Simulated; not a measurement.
**Cost against accuracy in the optics of Li2HfF6**

Settings are changed, step by step, from a base run on Li2HfF6.

Program: an electronic-structure code. Level of theory: DFT, r2SCAN, plane-wave PAW, default files, scalar-relativistic, independent-particle optical response without local fields. Results are calculated unless marked as measured.

## Step 1: Starting point

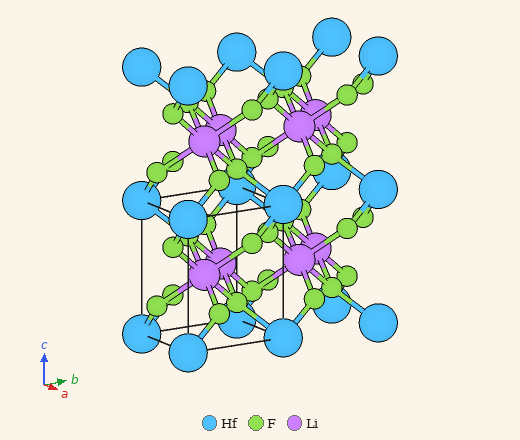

The starting structure, seen slightly off an axis (hafnium blue, fluorine green, lithium purple). 1×2×2 cells are drawn. Some periodic images of atoms are drawn too.

## Step 2: Spectrum

With the density converged, the vertical transitions are summed over the zone.

input.yaml reads:

```yaml
crystal:
  lattice:
    - [4.9748, 0.0, 0.0]
    - [-2.4874, 4.3083031787, 0.0]
    - [0.0, 0.0, 4.6449]
  atoms:
    - { symbol: Hf, position: [0.0, 0.0, 0.0] }
    - { symbol: F, position: [0.0, 0.6722, 0.7446] }
    - { symbol: F, position: [0.3278, 0.3278, 0.7446] }
    - { symbol: F, position: [0.6722, 0.0, 0.7446] }
    - { symbol: F, position: [0.3278, 0.0, 0.2554] }
    - { symbol: F, position: [0.6722, 0.6722, 0.2554] }
    - { symbol: F, position: [0.0, 0.3278, 0.2554] }
    - { symbol: Li, position: [0.6666666667, 0.3333333333, 0.5] }
    - { symbol: Li, position: [0.3333333333, 0.6666666667, 0.5] }
kpoints:
  mp_grid: { grid: [6, 6, 5] }
scf:
  occupations: { method: fixed }
hamiltonian:
  xc: r2scan
  pseudopotentials: { kind: paw }
output:
  optics:
    e_range: [0, 14]
    de: 0.05
    sigma: 0.1
    nscf_kmesh: { grid: [6, 6, 5] }
    bands: { spectra_wanted_up_to: 14 }
```

The run is started by

```sh
$ dft run input.yaml --threads 4 --pin off --max-ram 8192MiB --backend cpu --events-out ev --progress --plain --runs-dir out
```

Numbers of over 12 decimals in the logs are rounded to 6 here.

Log:

```text
[...]
Crystal: 9 atoms, lattice volume = 99.554 Å³
Basis set: ecut = 500 eV, 2495 PW (Γ), exchange–correlation on 160×160×144 points (64 copies of the dense FFT grid, shifted against one another)
Bands: 46, of which v1, the nominal top of the filled ones, is band 37 counted from 1 (36 counted from 0)
[...]
Space group: P-31m (ITA 162), of the structure as read, at distance tolerance 4.6e-5 Å
k-points: 27 of 180
[...]
preconditioner: auto → Resta (q_TF=auto, 2.597 Å⁻¹)  ε∞=3.2  [insulator: Δε(μ)=8.508 eV  Ē_g=20.551 eV  n_scr=26 (ndim 8)  ℏωp=30.7 eV  f_vac=0.084  ε∞_Penn≈3.2]
[...]
SCF 1 converged in 10 iterations: F = -21017.864588 eV  dr2 = 2.59e-12
[...]
SCF converged after 10 iterations
Free energy (F): -21017.864588 eV
[...]
Fermi energy:    2.430656 eV
[...]
(head of the table of spectra)
# eps_inf(xx yy zz) = 2.328972 2.328972 2.348119
# eps_inf_bands = all
# eps_inf_summed_bands(xx yy zz) = 2.152433 2.152433 2.166463
# eps_inf_completed(xx yy zz) = 2.328972 2.328972 2.348119
# k_sum = mesh_cells
# eps2_relative_error = 0.0017
# eps_inf_relative_error = 0.0047
# f_sum_n_eff(xx yy zz) = 26.603768 26.603768 26.159514 of n_electrons = 74.000000
# f_sum_n_eff_momentum_only(xx yy zz) = 21.258019 21.258019 20.956089
# n_bands = 64
# n_bands_set_by = photon_energy
# valid_up_to_ev = 24.973288
# loss_band_truncation_warned_of = loss_summed_bands_xx loss_summed_bands_yy
# evaluated_top_ev = 88.550000
# all_electron_strengths = true
# band_completion = completed
# lanczos_steps = 9
# wanted_up_to_ev = 14.000000
# change_inside_cells = 0.0007 (estimated)
```

Run time: 2.5 min. Hardware: 4 threads of AMD EPYC (Zen 3), shared host; peak memory 1.6 GiB; 9.4 min of CPU time.

Numbers from this step:

- electronic dielectric constant ε∞, mean over x, y and z (by symmetry where fewer were run): 2.335
- absorption onset, first axis (α over 10⁴ cm⁻¹, or the direct gap if that lies higher): 8.378 eV
- main peak of Im epsilon, first axis: 9.045 eV
- least direct gap on the mesh: 8.378 eV
- bands summed: 64
- spectra valid up to: 24.97 eV
- program's estimate of the k-sum error in Im epsilon: 0.17 %
- electrons in the f-sum: 26.60

The Im ε has structure finer than the step of the table below, so its rows give means over 1 eV, whole bins alone (the curve runs from 0 to 14 eV). Peaks (eV: height): E ∥ x or y 9.1: 4.61, 13.2: 3.18; E ∥ z 8.6: 3.79, 12.7: 3.37.

Im ε against photon energy; means over each step:

```tsv
photon energy (eV)	E ∥ x or y	E ∥ z
7	0	0
8	0.0318	0.207
9	3.06	2.94
10	1.34	1.46
11	0.928	0.963
12	1.38	1.23
13	2.82	3.13
```

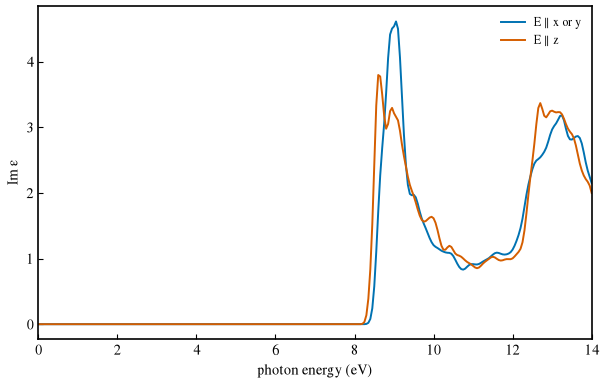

Im ε, plotted against photon energy.

## Step 3: Scissors of 0.4 eV

The gap is opened by hand; the transitions move up and the static response falls.

input.yaml, as its differences from that of step 2:

```diff
@@ -27,2 +27,3 @@
     sigma: 0.1
+    scissors: 0.4
     nscf_kmesh: { grid: [6, 6, 5] }
```

Log:

```text
[...]
Crystal: 9 atoms, lattice volume = 99.554 Å³
Basis set: ecut = 500 eV, 2495 PW (Γ), exchange–correlation on 160×160×144 points (64 copies of the dense FFT grid, shifted against one another)
Bands: 46, of which v1, the nominal top of the filled ones, is band 37 counted from 1 (36 counted from 0)
[...]
k-points: 27 of 180
[...]
SCF 1 converged in 10 iterations: F = -21017.864588 eV  dr2 = 2.59e-12
[...]
SCF converged after 10 iterations
Free energy (F): -21017.864588 eV
[...]
Fermi energy:    2.430656 eV
[...]
(head of the table of spectra)
# eps_inf(xx yy zz) = 2.294515 2.294515 2.312408
# eps_inf_bands = all
# eps_inf_summed_bands(xx yy zz) = 2.110432 2.110432 2.124889
# eps_inf_completed(xx yy zz) = 2.294515 2.294515 2.312408
# k_sum = mesh_cells
# eps2_relative_error = 0.0018
# eps_inf_relative_error = 0.0048
# f_sum_n_eff(xx yy zz) = 26.042044 26.042044 25.684640 of n_electrons = 74.000000
# f_sum_n_eff_momentum_only(xx yy zz) = 20.867765 20.867765 20.629474
# n_bands = 63
# n_bands_set_by = photon_energy
# valid_up_to_ev = 24.903034
# loss_band_truncation_warned_of = loss_summed_bands_xx loss_summed_bands_yy loss_summed_bands_zz
# evaluated_top_ev = 88.500000
# all_electron_strengths = true
# band_completion = completed
# lanczos_steps = 9
# wanted_up_to_ev = 14.000000
# change_inside_cells = 0.0007 (estimated)
```

It took 2.4 min on 4 threads; peak memory 1.5 GiB; 9.1 min of CPU time.

Read-outs, printed or worked out from the files:

| Quantity | Value |
| --- | --- |
| electronic dielectric constant ε∞, mean over x, y and z (by symmetry where fewer were run) | 2.300 |
| absorption onset, first axis (α over 10⁴ cm⁻¹, or the direct gap if that lies higher) | 8.778 eV |
| main peak of Im epsilon, first axis | 9.445 eV |
| least direct gap on the mesh | 8.778 eV |
| bands summed | 63 |
| spectra valid up to | 24.90 eV |
| program's estimate of the k-sum error in Im epsilon | 0.18 % |
| electrons in the f-sum | 26.04 |

The Im ε, E ∥ x or y has structure finer than the step of the table below, so its rows give means over 1 eV, whole bins alone (the curve runs from 0 to 14 eV). Peaks (eV: height): base run 9.1: 4.61, 13.2: 3.18; scissors of 0.4 eV 9.4: 4.61, 13.7: 3.18.

The runs together, line E ∥ x or y. The Im ε, E ∥ x or y by photon energy; means over each step:

```tsv
photon energy (eV)	base run	scissors of 0.4 eV
7	0	0
8	0.0318	0
9	3.06	1.98
10	1.34	2.01
11	0.928	0.979
12	1.38	1.05
13	2.82	2.33
```

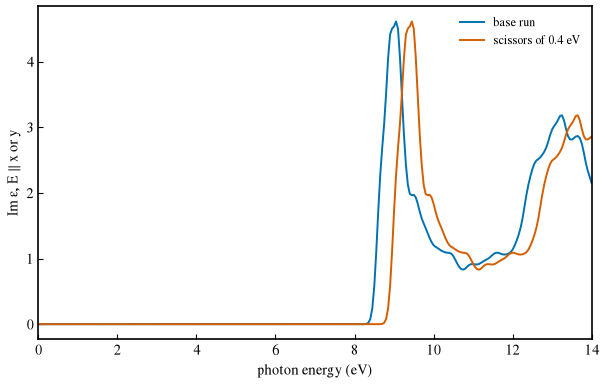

Im ε, E ∥ x or y, plotted against photon energy.

ε∞ goes from 2.34 to 2.30, the least direct gap goes from 8.38 to 8.78 eV, the onset goes from 8.38 to 8.78 eV and the main peak goes from 9.04 to 9.44 eV, at about the same cost.

## Step 4: Scissors of 0.8 eV

A scissors shift moves all empty bands up rigidly, as a cheap stand-in for the quasiparticle correction.

input.yaml, as its differences from that of step 3:

```diff
@@ -27,3 +27,3 @@
     sigma: 0.1
-    scissors: 0.4
+    scissors: 0.8
     nscf_kmesh: { grid: [6, 6, 5] }
```

Log:

```text
[...]
Crystal: 9 atoms, lattice volume = 99.554 Å³
Basis set: ecut = 500 eV, 2495 PW (Γ), exchange–correlation on 160×160×144 points (64 copies of the dense FFT grid, shifted against one another)
Bands: 46, of which v1, the nominal top of the filled ones, is band 37 counted from 1 (36 counted from 0)
[...]
k-points: 27 of 180
[...]
SCF 1 converged in 10 iterations: F = -21017.864588 eV  dr2 = 2.59e-12
[...]
SCF converged after 10 iterations
Free energy (F): -21017.864588 eV
[...]
Fermi energy:    2.430656 eV
[...]
(head of the table of spectra)
# eps_inf(xx yy zz) = 2.262118 2.262118 2.279253
# eps_inf_bands = all
# eps_inf_summed_bands(xx yy zz) = 2.070126 2.070126 2.085095
# eps_inf_completed(xx yy zz) = 2.262118 2.262118 2.279253
# k_sum = mesh_cells
# eps2_relative_error = 0.0018
# eps_inf_relative_error = 0.0050
# f_sum_n_eff(xx yy zz) = 25.446272 25.446272 25.204593 of n_electrons = 74.000000
# f_sum_n_eff_momentum_only(xx yy zz) = 20.458852 20.458852 20.298382
# n_bands = 62
# n_bands_set_by = photon_energy
# valid_up_to_ev = 24.882632
[...]
# evaluated_top_ev = 88.450000
# all_electron_strengths = true
# band_completion = completed
# lanczos_steps = 9
# wanted_up_to_ev = 14.000000
# change_inside_cells = 0.0007 (estimated)
```

Wall time 2.5 min (4 threads); peak memory 1.5 GiB; 9.4 min of CPU time.

Numbers from this step:

| Quantity | Value |
| --- | --- |
| electronic dielectric constant ε∞, mean over x, y and z (by symmetry where fewer were run) | 2.268 |
| absorption onset, first axis (α over 10⁴ cm⁻¹, or the direct gap if that lies higher) | 9.178 eV |
| main peak of Im epsilon, first axis | 9.845 eV |
| least direct gap on the mesh | 9.178 eV |
| bands summed | 62 |
| spectra valid up to | 24.88 eV |
| electrons in the f-sum | 25.45 |

The Im ε, E ∥ x or y has structure finer than the step of the table below, so its rows give means over 1 eV, whole bins alone (the curve runs from 0 to 14 eV). Peaks (eV: height): base run 9.1: 4.61, 13.2: 3.18; scissors of 0.8 eV 9.8: 4.61.

The runs together, line E ∥ x or y. The Im ε, E ∥ x or y by photon energy; means over each step:

```tsv
photon energy (eV)	base run	scissors of 0.8 eV
7	0	0
8	0.0318	0
9	3.06	0.367
10	1.34	3.09
11	0.928	1.16
12	1.38	0.959
13	2.82	1.66
```

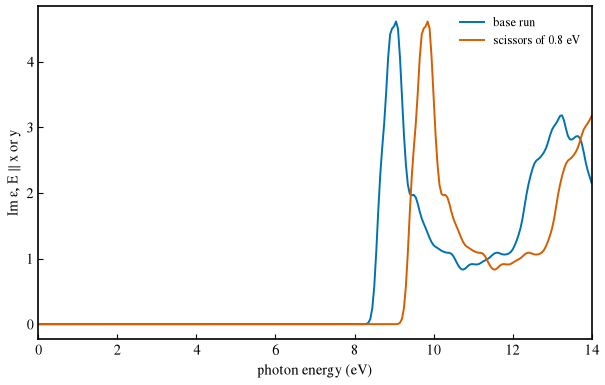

Im ε, E ∥ x or y against photon energy.

ε∞ goes from 2.34 to 2.27, the least direct gap goes from 8.38 to 9.18 eV, the onset goes from 8.38 to 9.18 eV and the main peak goes from 9.04 to 9.84 eV, at about the same cost.

## Step 5: Scissors of 1.2 eV

input.yaml, as its differences from that of step 4:

```diff
@@ -27,3 +27,3 @@
     sigma: 0.1
-    scissors: 0.8
+    scissors: 1.2
     nscf_kmesh: { grid: [6, 6, 5] }
```

Log:

```text
[...]
Crystal: 9 atoms, lattice volume = 99.554 Å³
Basis set: ecut = 500 eV, 2495 PW (Γ), exchange–correlation on 160×160×144 points (64 copies of the dense FFT grid, shifted against one another)
Bands: 46, of which v1, the nominal top of the filled ones, is band 37 counted from 1 (36 counted from 0)
[...]
k-points: 27 of 180
[...]
SCF 1 converged in 10 iterations: F = -21017.864588 eV  dr2 = 2.59e-12
[...]
SCF converged after 10 iterations
Free energy (F): -21017.864588 eV
[...]
Fermi energy:    2.430656 eV
[...]
(head of the table of spectra)
# eps_inf(xx yy zz) = 2.231786 2.231786 2.248697
# eps_inf_bands = all
# eps_inf_summed_bands(xx yy zz) = 2.028778 2.028778 2.046585
# eps_inf_completed(xx yy zz) = 2.231786 2.231786 2.248697
# k_sum = mesh_cells
# eps2_relative_error = 0.0019
# eps_inf_relative_error = 0.0053
# f_sum_n_eff(xx yy zz) = 24.699842 24.699842 24.677322 of n_electrons = 74.000000
# f_sum_n_eff_momentum_only(xx yy zz) = 19.929150 19.929150 19.923511
# n_bands = 61
# n_bands_set_by = photon_energy
# valid_up_to_ev = 24.292128
[...]
# evaluated_top_ev = 87.400000
# all_electron_strengths = true
# band_completion = completed
# lanczos_steps = 9
# wanted_up_to_ev = 14.000000
# change_inside_cells = 0.0007 (estimated)
```

Wall time 2.4 min (4 threads); peak memory 1.5 GiB.

Read-outs, printed or worked out from the files:

* electronic dielectric constant ε∞, mean over x, y and z (by symmetry where fewer were run): 2.237
* absorption onset, first axis (α over 10⁴ cm⁻¹, or the direct gap if that lies higher): 9.578 eV
* main peak of Im epsilon, first axis: 10.24 eV
* least direct gap on the mesh: 9.578 eV
* bands summed: 61
* spectra valid up to: 24.29 eV
* program's estimate of the k-sum error in Im epsilon: 0.19 %
* electrons in the f-sum: 24.70

The Im ε, E ∥ x or y has structure finer than the step of the table below, so its rows give means over 1 eV, whole bins alone (the curve runs from 0 to 14 eV). Peaks (eV: height): base run 9.1: 4.61, 13.2: 3.18; scissors of 1.2 eV 10.2: 4.61.

The runs together, line E ∥ x or y. Im ε, E ∥ x or y against photon energy; means over each step:

```tsv
photon energy (eV)	base run	scissors of 1.2 eV
7	0	0
8	0.0318	0
9	3.06	1.4e-4
10	1.34	2.68
11	0.928	1.54
12	1.38	0.942
13	2.82	1.16
```

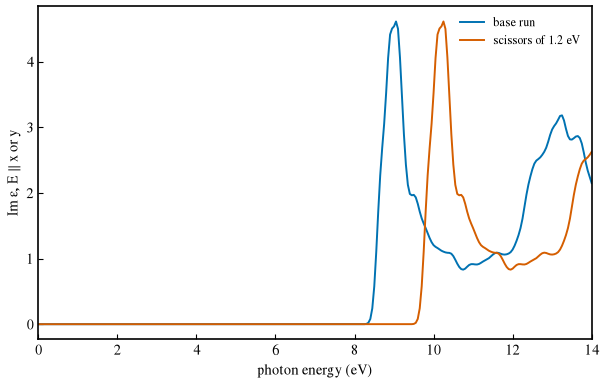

Im ε, E ∥ x or y, plotted against photon energy.

ε∞ goes from 2.34 to 2.24, the least direct gap goes from 8.38 to 9.58 eV, the onset goes from 8.38 to 9.58 eV and the main peak goes from 9.04 to 10.2 eV, at about the same cost.

## Step 6: Scissors of 1.6 eV

input.yaml, as its differences from that of step 5:

```diff
@@ -27,3 +27,3 @@
     sigma: 0.1
-    scissors: 1.2
+    scissors: 1.6
     nscf_kmesh: { grid: [6, 6, 5] }
```

Log:

```text
[...]
Crystal: 9 atoms, lattice volume = 99.554 Å³
Basis set: ecut = 500 eV, 2495 PW (Γ), exchange–correlation on 160×160×144 points (64 copies of the dense FFT grid, shifted against one another)
Bands: 46, of which v1, the nominal top of the filled ones, is band 37 counted from 1 (36 counted from 0)
[...]
k-points: 27 of 180
[...]
SCF 1 converged in 10 iterations: F = -21017.864588 eV  dr2 = 2.59e-12
[...]
SCF converged after 10 iterations
Free energy (F): -21017.864588 eV
[...]
Fermi energy:    2.430656 eV
[...]
(head of the table of spectra)
# eps_inf(xx yy zz) = 2.202990 2.202990 2.219225
# eps_inf_bands = all
# eps_inf_summed_bands(xx yy zz) = 2.001918 2.001918 2.019033
# eps_inf_completed(xx yy zz) = 2.202990 2.202990 2.219225
# k_sum = mesh_cells
# eps2_relative_error = 0.0019
# eps_inf_relative_error = 0.0053
# f_sum_n_eff(xx yy zz) = 24.699842 24.699842 24.677322 of n_electrons = 74.000000
# f_sum_n_eff_momentum_only(xx yy zz) = 19.929150 19.929150 19.923511
# n_bands = 61
# n_bands_set_by = photon_energy
# valid_up_to_ev = 24.692128
[...]
# evaluated_top_ev = 87.800000
# all_electron_strengths = true
# band_completion = completed
# lanczos_steps = 9
# wanted_up_to_ev = 14.000000
# change_inside_cells = 0.0007 (estimated)
```

It took 2.4 min on 4 threads; peak memory 1.5 GiB.

Read-outs, printed or worked out from the files:

```
electronic dielectric constant ε∞, mean over x, y and z (by symmetry where fewer were run) : 2.208
absorption onset, first axis (α over 10⁴ cm⁻¹, or the direct gap if that lies higher)      : 9.978 eV
main peak of Im epsilon, first axis                                                        : 10.64 eV
least direct gap on the mesh                                                               : 9.978 eV
spectra valid up to                                                                        : 24.69 eV
```

(Continued in part 2 of 2.)

[Logs are printed without paths, hosts, clocks, repeated set-up lines and the standing remarks that a program may print on its own settings, such as how far it seeks lower states.]

[Hosts, paths, dates, database ids (printed as entryN), source tags and the programs' standing remarks are cut or masked in the printed files.]
